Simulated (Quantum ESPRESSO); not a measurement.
# The Ni K absorption edge of NiPt with and without a core hole

NiPt, tetragonal, space group P4/mmm (No. 123), with a = 2.710 Å and c = 3.578 Å. Nearest to the absorbing atom are eight Pt at 2.62 Å and four Ni at 2.71 Å. The Ni K edge was computed with LDA in Quantum ESPRESSO's XSpectra, from dipole transitions into the empty bands. Each line is drawn as a Lorentzian of 0.72 eV half width that widens to 1.75 eV at 25 eV.

Both curves are for the same site and scaled to the same mean over the first 20 eV, so a change of the whole doesn't show. Each counts energy from its own Fermi level.

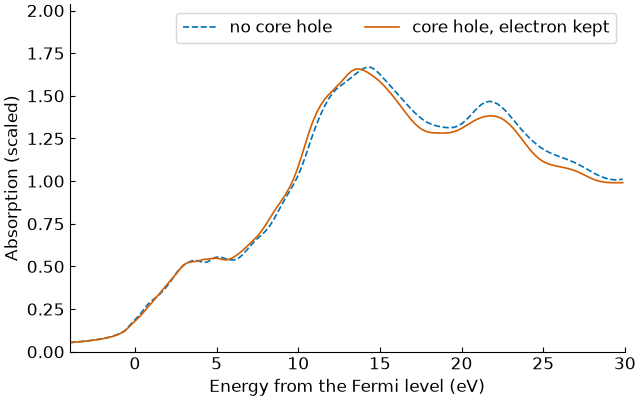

Point by point the curves differ by up to 5 % of the greatest height. A strong maximum moves from 14.3 to 13.7 eV. Quadrupole transitions into the 3d states, which add to the pre-edge, are left out. Only 6.5 Å part a hole from its images, so a larger cell could change the shape somewhat. The run starts from one simple magnetic order, which needn't be the measured one. The run says nothing on whether this crystal structure is the stable one.

Run times and hardware (NiPt, cutoff 47 Ry), all on 4 MPI ranks of Arm Neoverse V2, shared host:

| program | run | level | atoms | k-mesh | core hole | wall time |
| --- | --- | --- | --- | --- | --- | --- |
| Quantum ESPRESSO's pw.x | SCF | LDA, spin-polarised | 2 | 10×10×8 | – | 16 s |
| Quantum ESPRESSO's xspectra.x | absorption spectrum | LDA | 2 | 9×9×7 | – | 41 s |
| Quantum ESPRESSO's pw.x | SCF | LDA, spin-polarised | 16 | 5×5×5 | XCH | 7.5 min |
| Quantum ESPRESSO's xspectra.x | absorption spectrum | LDA | 16 | 5×5×5 | XCH | 8.2 min |

Each time is that of one step. Some steps read the files of earlier runs, which need not all be listed here.

[This study's Quantum ESPRESSO runs used version 7.5.]
